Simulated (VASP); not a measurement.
## Gap of GaCuSe2, level by level

Which functional reproduces the measured band gap of GaCuSe2, and what does it cost? The levels: LDA, PBEsol, PBE, r2SCAN, TB-mBJ, BLYP, TPSS, HSE06, HSEsol and B3LYP. The start is a cell from a database of measured crystal structures.

Main program and level: VASP 6.6.1; LDA; plane waves and PAW (Ga_d, Cu, Se), in the first sound run; inputs show where later runs differ.

Experimental background.

“Growth and anisotropy of transport properties of CuGaSe2 single crystals” (2018, pmc:6251020) reports for CuGaSe2, tetragonal chalcopyrite, by temperature-dependent Hall effect (n-type Bridgman-grown single crystal): band gap (thermal gap from Hall coefficient in intrinsic region, perpendicular …) 1.7 eV [thermal activation gap from Hall coefficient slope in the high-temperature intrinsic …].

### Step 1. Set-up

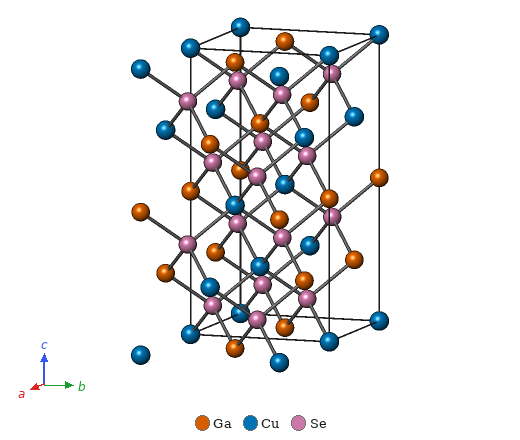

The cell as given, slightly off an axis (gallium orange, copper blue, selenium pink). 2×1×1 cells are drawn. This picture shows the conventional cell, with its axes. Bonds to atoms that aren't drawn are left out. Some periodic images of atoms are drawn too.

Structure file:

```xyz
8
Lattice="-2.8096 2.8096 5.5130 2.8096 -2.8096 5.5130 2.8096 2.8096 -5.5130" Properties=species:S:1:pos:R:3 pbc="T T T"
Ga    0.0000    0.0000    5.5130
Ga    2.8096    0.0000    2.7565
Cu    0.0000    0.0000    0.0000
Cu    0.0000    2.8096    2.7565
Se    1.4083    1.4048    1.3783
Se    1.4048    4.2108   -1.3783
Se    1.4013    1.4048    6.8913
Se    1.4048   -1.4013    4.1348
```

### Step 2. Bands with LDA

Levels along the symmetry lines show where the bands peak and cross; KPOINTS_OPT computes them in the converged potential. LDA, the lowest rung, knows the local density alone.

INCAR reads:

```
SYSTEM = GaCuSe2
PREC = Accurate
ENCUT = 400
EDIFF = 1E-06
NELM = 100
ISMEAR = 0
SIGMA = 0.02
LREAL = .FALSE.
ALGO = Normal
GGA = CA
NBANDS = 56
LASPH = .TRUE.
LORBIT = 11
LWAVE = .FALSE.
LCHARG = .FALSE.
KPAR = 8
```

POSCAR reads:

```
GaCuSe2
1.0
   -2.8095500000      2.8095500000      5.5130000000
    2.8095500000     -2.8095500000      5.5130000000
    2.8095500000      2.8095500000     -5.5130000000
Ga Cu Se
2 2 4
Direct
    0.5000000000      0.5000000000      0.0000000000
    0.2500000000      0.7500000000      0.5000000000
    0.0000000000      0.0000000000      0.0000000000
    0.7500000000      0.2500000000      0.5000000000
    0.3750000000      0.3756200000      0.5006200000
    0.6243800000      0.1250000000      0.9993800000
    0.8750000000      0.8743800000      0.4993800000
    0.1256200000      0.6250000000      0.0006200000
```

KPOINTS reads:

```
Automatic mesh
0
Gamma
4 4 4
0 0 0
```

KPOINTS_OPT reads:

```
Line mode
12
Line-mode
Reciprocal
  0.00000000   0.00000000   0.00000000 GAMMA
  0.00000000   0.00000000   0.50000000 X

  0.00000000   0.00000000   0.50000000 X
 -0.12985765   0.12985765   0.50000000 Y

 -0.12985765   0.12985765   0.50000000 Y
 -0.31492883   0.31492883   0.31492883 S

 -0.31492883   0.31492883   0.31492883 S
  0.00000000   0.00000000   0.00000000 GAMMA

  0.00000000   0.00000000   0.00000000 GAMMA
  0.50000000   0.50000000  -0.50000000 Z

  0.50000000   0.50000000  -0.50000000 Z
  0.31492883   0.68507117  -0.31492883 S1

  0.31492883   0.68507117  -0.31492883 S1
  0.00000000   0.50000000   0.00000000 N

  0.00000000   0.50000000   0.00000000 N
  0.25000000   0.25000000   0.25000000 P

  0.25000000   0.25000000   0.25000000 P
  0.50000000   0.50000000  -0.12985765 Y1

  0.50000000   0.50000000  -0.12985765 Y1
  0.50000000   0.50000000  -0.50000000 Z

  0.00000000   0.00000000   0.50000000 X
  0.25000000   0.25000000   0.25000000 P
```

The projector-augmented-wave data sets are Ga_d, Cu and Se (PBE family, release 64).

Run with:

```console
> mpirun -np 8 vasp_std
```

The program printed:

```text
[banner, memory and clock lines left out]
running    8 mpi-ranks, on    1 nodes
 distrk:  each k-point on    1 cores,    8 groups
 distr:  one band on    1 cores,    1 groups

 POSCAR found type information on POSCAR GaCuSe
 POSCAR found :  3 types and       8 ions
|                                                                             |
|           W    W    AA    RRRRR   N    N  II  N    N   GGGG   !!!           |
|           W    W   A  A   R    R  NN   N  II  NN   N  G    G  !!!           |
|           W    W  A    A  R    R  N N  N  II  N N  N  G       !!!           |
|           W WW W  AAAAAA  RRRRR   N  N N  II  N  N N  G  GGG   !            |
|           WW  WW  A    A  R   R   N   NN  II  N   NN  G    G                |
|           W    W  A    A  R    R  N    N  II  N    N   GGGG   !!!           |
|                                                                             |
|     For optimal performance we recommend to set                             |
|       NCORE = 2 up to number-of-cores-per-socket                            |
|     NCORE specifies how many cores store one orbital (NPAR=cpu/NCORE).      |
|     This setting can greatly improve the performance of VASP for DFT.       |
|     The default, NCORE=1 might be grossly inefficient on modern             |
|     multi-core architectures or massively parallel machines. Do your        |
|     Unfortunately you need to use the default for GW and RPA                |
|     calculations (for HF NCORE is supported but not extensively tested      |
|     yet).                                                                   |
|                                                                             |

|                                                                             |
|               ----> ADVICE to this user running VASP <----                  |
|                                                                             |
|     You enforced a specific xc type in the INCAR file but a different       |
|     [... a line on the potential file left out ...]
|     I HOPE YOU KNOW WHAT YOU ARE DOING!                                     |
|                                                                             |

 LDA part: xc-table for (Slater(with rela. corr.)+CA(PZ))
 , standard interpolation
 POSCAR, INCAR and KPOINTS ok, starting setup
 FFT: planning ... GRIDC
 FFT: planning ... GRID_SOFT
 FFT: planning ... GRID
 WAVECAR not read
 entering main loop
       N       E                     dE             d eps       ncg     rms          rms(c)
DAV:   1     0.656296397972E+03    0.65630E+03   -0.25360E+04  1616   0.144E+03
DAV:   2     0.817104846509E+02   -0.57459E+03   -0.53207E+03  1496   0.451E+02
DAV:   3    -0.316064875704E+02   -0.11332E+03   -0.10848E+03  1728   0.160E+02
DAV:   4    -0.388660611103E+02   -0.72596E+01   -0.71979E+01  1944   0.437E+01
DAV:   5    -0.390596052654E+02   -0.19354E+00   -0.19345E+00  1928   0.768E+00    0.129E+01
DAV:   6    -0.393603910243E+02   -0.30079E+00   -0.28067E+01  2072   0.779E+01    0.978E+00
DAV:   7    -0.370227580693E+02    0.23376E+01   -0.75080E+00  1984   0.559E+01    0.335E+00
DAV:   8    -0.370653623866E+02   -0.42604E-01   -0.18918E+00  2296   0.178E+01    0.261E+00
DAV:   9    -0.370008572756E+02    0.64505E-01   -0.76206E-01  2000   0.130E+01    0.771E-01
DAV:  10    -0.369898248844E+02    0.11032E-01   -0.55247E-02  2136   0.412E+00    0.117E-01
DAV:  11    -0.369906889851E+02   -0.86410E-03   -0.81312E-03  1824   0.371E-01    0.721E-02
DAV:  12    -0.369906949649E+02   -0.59798E-05   -0.22194E-04  2408   0.164E-01    0.472E-02
DAV:  13    -0.369906838863E+02    0.11079E-04   -0.43975E-05  2224   0.805E-02    0.176E-02
DAV:  14    -0.369906818000E+02    0.20863E-05   -0.16551E-05  2128   0.534E-02    0.801E-03
DAV:  15    -0.369906818735E+02   -0.73538E-07   -0.21572E-06  1256   0.160E-02
   1 F= -.36990682E+02 E0= -.36990682E+02  d E =-.378478E-07
 Start KPOINTS_OPT (optional k-point list driver)
k-point batch [1-13\132]
       N       E                     dE             ncg
DAV:   1     0.523683067658E+04   -0.64478E+04     1600
DAV:   2    -0.213472059205E+04   -0.73716E+04     1496
DAV:   3    -0.359583649564E+04   -0.14611E+04     1688
DAV:   4    -0.368772308291E+04   -0.91887E+02     1904
DAV:   5    -0.369047131308E+04   -0.27482E+01     1800
DAV:   6    -0.369058661419E+04   -0.11530E+00     2184
DAV:   7    -0.369058892782E+04   -0.23136E-02     1968
DAV:   8    -0.369058898556E+04   -0.57737E-04     2136
DAV:   9    -0.369058898630E+04   -0.74066E-06     1336
[...]
k-point batch [131-132\132]
       N       E                     dE             ncg
DAV:   1     0.182878110660E+05   -0.24779E+04      248
DAV:   2     0.171723255623E+05   -0.11155E+04      232
DAV:   3     0.169418520657E+05   -0.23047E+03      256
DAV:   4     0.169276940283E+05   -0.14158E+02      296
DAV:   5     0.169272671862E+05   -0.42684E+00      264
DAV:   6     0.169272469579E+05   -0.20228E-01      328
DAV:   7     0.169272464588E+05   -0.49907E-03      304
DAV:   8     0.169272464502E+05   -0.85846E-05      320
DAV:   9     0.169272464501E+05   -0.14670E-06      200
```

The job ended after 71 s (8 MPI ranks of Intel Xeon 6975P-C (Granite Rapids), shared host; peak memory 2.9 GiB).

Lines that name or quote the potential files are left out of all logs, and their timing lines are given in words.

From OUTCAR (step 2):

```text
ion  position               nearest neighbor table
   1  0.500  0.500  0.000-   7 2.42   8 2.42   5 2.42   6 2.42
   2  0.250  0.750  0.500-   5 2.42   6 2.42   8 2.42   7 2.42
   3  0.000  0.000  0.000-   6 2.42   8 2.42   7 2.42   5 2.42
   4  0.750  0.250  0.500-   5 2.42   7 2.42   6 2.42   8 2.42
   5  0.375  0.376  0.501-   2 2.42   1 2.42   4 2.42   3 2.42
   6  0.624  0.125  0.999-   2 2.42   1 2.42   4 2.42   3 2.42
   7  0.875  0.874  0.499-   1 2.42   2 2.42   3 2.42   4 2.42
   8  0.126  0.625  0.001-   1 2.42   2 2.42   3 2.42   4 2.42

  LATTYP: Found a body centered tetragonal cell.
 ALAT       =     5.6191000000
 C/A-ratio  =     1.9622359453

 Subroutine GETGRP returns: Found  8 space group operations
 (whereof  4 operations were pure point group operations)

The static configuration has the point symmetry S_4 .
 The point group associated with its full space group is D_2d.

 Found     13 irreducible k-points:

   k-points           NKPTS =     13   k-points in BZ     NKDIM =     13   number of bands    NBANDS=     56

   dimension x,y,z NGX =    48 NGY =   48 NGZ =   48
   dimension x,y,z NGXF=    96 NGYF=   96 NGZF=   96

   ENCUT  =  400.0 eV  29.40 Ry    5.42 a.u.  11.08 11.08 11.08*2*pi/ulx,y,z

   NELECT =      72.0000    total number of electrons

 k-points in reciprocal lattice and weights: Automatic mesh
   0.00000000  0.00000000  0.00000000       0.016
   0.25000000  0.00000000  0.00000000       0.125
   0.50000000  0.00000000  0.00000000       0.062
   0.25000000  0.25000000  0.00000000       0.125
   0.50000000  0.25000000  0.00000000       0.250
  -0.25000000  0.25000000  0.00000000       0.062
   0.50000000  0.50000000  0.00000000       0.031
   0.25000000  0.25000000  0.25000000       0.031
  -0.25000000  0.25000000  0.25000000       0.062
   0.50000000  0.50000000  0.25000000       0.062
  -0.25000000  0.50000000  0.25000000       0.125
  -0.25000000 -0.25000000  0.25000000       0.031
   0.50000000  0.50000000  0.50000000       0.016

 average (electrostatic) potential at core
       1 -66.5987       2 -66.5987       3 -66.1436       4 -66.1436       5 -54.6097
       6 -54.6097       7 -54.6097       8 -54.6097

 E-fermi :   3.7523

 k-point     1 :       0.0000    0.0000    0.0000
  band No.  band energies     occupation
    ...
     32       1.9823      2.00000
     33       2.0813      2.00000
     34       3.5640      2.00000
     35       3.5640      2.00000
     36       3.6918      1.99998
     37       3.8128      0.00002
     38       5.5083      0.00000
     39       5.9036      0.00000
     40       7.6399      0.00000
     41       7.6399      0.00000
    ...

 k-point     2 :       0.2500    0.0000    0.0000
  band No.  band energies     occupation
    ...
     32       2.1299      2.00000
     33       2.1953      2.00000
     34       2.5682      2.00000
     35       3.0594      2.00000
     36       3.4403      2.00000
     37       5.2471      0.00000
     38       6.2012      0.00000
     39       6.4574      0.00000
     40       6.9576      0.00000
     41       7.1830      0.00000
    ...

 k-point     3 :       0.5000    0.0000    0.0000
  band No.  band energies     occupation
    ...
     32       2.2553      2.00000
     33       2.3087      2.00000
     34       2.4094      2.00000
     35       2.5440      2.00000
     36       3.1089      2.00000
     37       5.8540      0.00000
     38       6.2402      0.00000
     39       6.8550      0.00000
     40       7.7768      0.00000
     41       7.7806      0.00000
    ...

  Total       -3.2767556     -3.2767556     -2.9610449      0.0000000      0.0000000      0.0000000
  in kB      -30.1601239    -30.1601239    -27.2542387      0.0000000      0.0000000      0.0000000
  external PRESSURE =     -29.1914955 kB  Pullay stress =       0.0000000 kB

  energy-cutoff  :      400.00
  volume of cell :      174.07
      direct lattice vectors                 reciprocal lattice vectors
    -2.809550000  2.809550000  5.513000000     0.000000000  0.177964443  0.090694722
     2.809550000 -2.809550000  5.513000000     0.177964443  0.000000000  0.090694722
     2.809550000  2.809550000 -5.513000000     0.177964443  0.177964443  0.000000000

 POSITION                                       TOTAL-FORCE (eV/Angst)
 -----------------------------------------------------------------------------------
      0.00000      0.00000      5.51300        -0.000000     -0.000000     -0.000000
      2.80955     -0.00000      2.75650         0.000000     -0.000000      0.000000
      0.00000      0.00000      0.00000        -0.000000     -0.000000     -0.000000
     -0.00000      2.80955      2.75650         0.000000     -0.000000     -0.000000
      1.40826      1.40478      1.37825        -0.424222     -0.000000      0.000000
      1.40477      4.21084     -1.37825        -0.000000      0.424222     -0.000000
      1.40129      1.40477      6.89125         0.424222     -0.000000     -0.000000
      1.40478     -1.40129      4.13475        -0.000000     -0.424222      0.000000
 -----------------------------------------------------------------------------------
    total drift:                               -0.000014     -0.000014     -0.000015

  FREE ENERGIE OF THE ION-ELECTRON SYSTEM (eV)
  ---------------------------------------------------
  free  energy   TOTEN  =       -36.9906818735 eV

  energy  without entropy=      -36.9906818357  energy(sigma->0) =      -36.99068185

 total charge
# of ion       s       p       d       tot
------------------------------------------
    1        0.879   0.741  10.028  11.648
    2        0.879   0.741  10.028  11.648
    3        0.377   0.342   9.282  10.000
    4        0.377   0.342   9.282  10.000
    5        1.450   2.372   0.049   3.871
    6        1.450   2.372   0.049   3.871
    7        1.450   2.372   0.049   3.871
    8        1.450   2.372   0.049   3.871
--------------------------------------------------
tot          8.312  11.652  38.815  58.779

[... 3 further parts left out ...]
```

Spin-orbit coupling is off here; it would split degenerate levels, and it lifts a valence top of Se p states by about 0.1 eV. The PAW data sets were made with PBE, though LDA sets exist; this is a small mismatch. At this level the cell is under a tension of 2.9 GPa, so at these settings it is away from equilibrium.

Numbers from this step:

| Property | Result |
| --- | --- |
| electronic steps | 15 |
| electrons | 72 |
| bands | 56 |
| irreducible k points | 13 |
| symmetry operations | 8 |
| free energy (TOTEN) | -36.99 eV |
| Fermi energy | 3.752 eV |
| pressure | -2.919 GPa |
| metallic | no |
| least gap on mesh and path | 0.1209 eV |
| least direct gap on mesh and path | 0.121 eV |
| valence top at k | 0, 0, 0 |
| conduction bottom at k | 0, 0, 0 |
| least direct gap at k | 0, 0, 0 |

The electronic bands at the labelled points (eV, zero at the valence-band top; v1 is the highest filled band, c1 the lowest empty one):

| point | v4 | v3 | v2 | v1 | c1 | c2 | c3 | c4 |
| --- | --- | --- | --- | --- | --- | --- | --- | --- |
| Γ | -1.61 | -0.13 | -0.13 | 0.00 | 0.12 | 1.82 | 2.21 | 3.95 |
| X | -0.85 | -0.85 | -0.52 | -0.52 | 1.11 | 1.11 | 3.25 | 3.25 |
| Y | -0.89 | -0.89 | -0.73 | -0.73 | 1.40 | 1.40 | 3.78 | 3.78 |
| S | -1.48 | -1.26 | -0.77 | -0.58 | 1.92 | 2.37 | 2.44 | 3.39 |
| Γ | -1.61 | -0.13 | -0.13 | 0.00 | 0.12 | 1.82 | 2.21 | 3.95 |
| Z | -1.27 | -1.27 | -0.94 | -0.94 | 1.82 | 1.82 | 1.87 | 1.87 |
| S1 | -1.48 | -1.26 | -0.77 | -0.58 | 1.92 | 2.37 | 2.44 | 3.39 |
| N | -1.38 | -1.28 | -1.15 | -0.58 | 2.16 | 2.55 | 3.16 | 4.08 |
| P | -0.88 | -0.88 | -0.71 | -0.71 | 1.58 | 1.58 | 2.96 | 2.96 |
| Y1 | -0.89 | -0.89 | -0.73 | -0.73 | 1.40 | 1.40 | 3.78 | 3.78 |
| Z | -1.27 | -1.27 | -0.94 | -0.94 | 1.82 | 1.82 | 1.87 | 1.87 |
| jump to X | -0.85 | -0.85 | -0.52 | -0.52 | 1.11 | 1.11 | 3.25 | 3.25 |
| P | -0.88 | -0.88 | -0.71 | -0.71 | 1.58 | 1.58 | 2.96 | 2.96 |

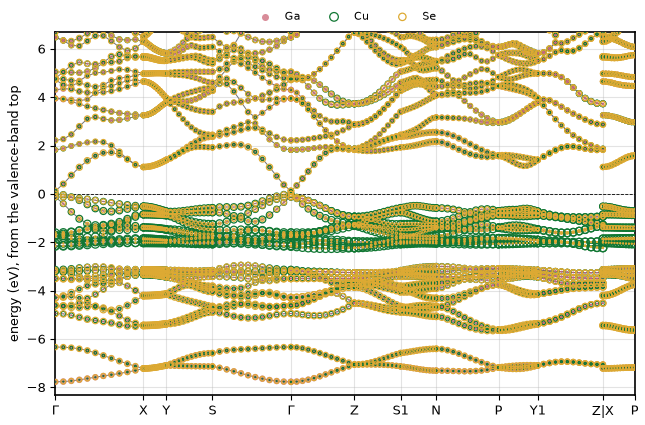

Electronic bands along the path; dots are coloured as in the legend, and their area grows with the weight.

Force by atom:

| atom | x (eV/Å) | y (eV/Å) | z (eV/Å) | size |
| --- | --- | --- | --- | --- |
| Ga1 | 0.000 | 0.000 | 0.000 | 0.000 |
| Ga2 | 0.000 | 0.000 | 0.000 | 0.000 |
| Cu3 | 0.000 | 0.000 | 0.000 | 0.000 |
| Cu4 | 0.000 | 0.000 | 0.000 | 0.000 |
| Se5 | -0.424 | 0.000 | 0.000 | 0.424 |
| Se6 | 0.000 | 0.424 | 0.000 | 0.424 |
| Se7 | 0.424 | 0.000 | 0.000 | 0.424 |
| Se8 | 0.000 | -0.424 | 0.000 | 0.424 |

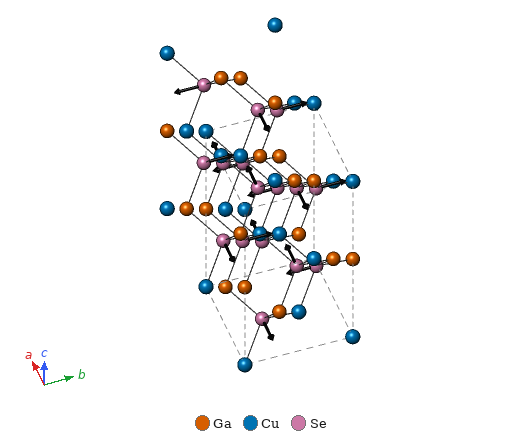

Force as arrows, the longest 0.424 eV/Å. Bonds to atoms that aren't drawn are left out. 2×1×1 conventional cells are drawn. Some periodic images of atoms are drawn too.

The gap is 0.12 eV, direct at Γ. The gap lies -1.58 eV from the measured 1.70 eV.

(Continued in part 2 of 5.)

[Lines on the potential files, build, host, timing and source positions are cut from VASP's logs without a mark.]

[Logs are printed without paths, hosts, clocks, repeated set-up lines and the standing remarks that a program may print on its own settings, such as how far it seeks lower states.]

[Hosts, paths, dates, database ids (printed as entryN), source tags and the programs' standing remarks are cut or masked in the printed files.]

[A measured line is paired with the nearest computed mode of its activity, which favours agreement.]

[In band tables of VASP the shares of atoms and orbitals are scaled to a sum of 1 inside the atoms' spheres.]
